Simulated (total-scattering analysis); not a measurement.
# Aqueous FeCl₂ at different concentrations

Here are three simulated samples of aqueous FeCl₂ at 300 K that differ in molality. The method: classical molecular dynamics, divalent ions of Li, Roberts, Chakravorty and Merz (J. Chem. Theory Comput. 9, 2733 (2013)); Joung-Cheatham ions (J. Phys. Chem. B 112, 9020 (2008)); SPC/E water (Berendsen, Grigera and Straatsma, J. Phys. Chem. 91, 6269 (1987)). Each curve is an average over some 12 ps.

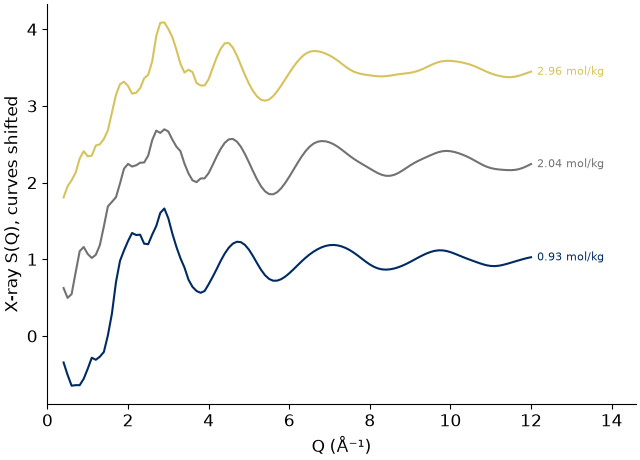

| molality (mol/kg) | density (g/cm³) | highest peak of S(Q) (Å⁻¹) | S there |
| --- | --- | --- | --- |
| 0.93 | 1.09 | 2.88 | 1.67 |
| 2.04 | 1.18 | 2.93 | 1.43 |
| 2.96 | 1.26 | 2.87 | 1.61 |

The density rises by 15 % from 0.93 mol/kg to 2.96 mol/kg. S(Q) may fall below zero in this (Faber–Ziman) form, because a smooth part from the difference between the atoms, ⟨f²⟩ − ⟨f⟩², is taken off first.

Wall times in the study that this comes from, which may hold more runs than are used here (LAMMPS), all on 1 thread of Arm Neoverse V2, shared host:

| run | formula | atoms | wall time |
| --- | --- | --- | --- |
| dynamics of 21800 steps in all | FeH120Cl2O60 | 915 | 71 s |
| dynamics of 21767 steps in all | Fe11H600Cl22O300 | 933 | 73 s |
| dynamics of 21748 steps in all | Fe4H150Cl8O75 | 948 | 72 s |
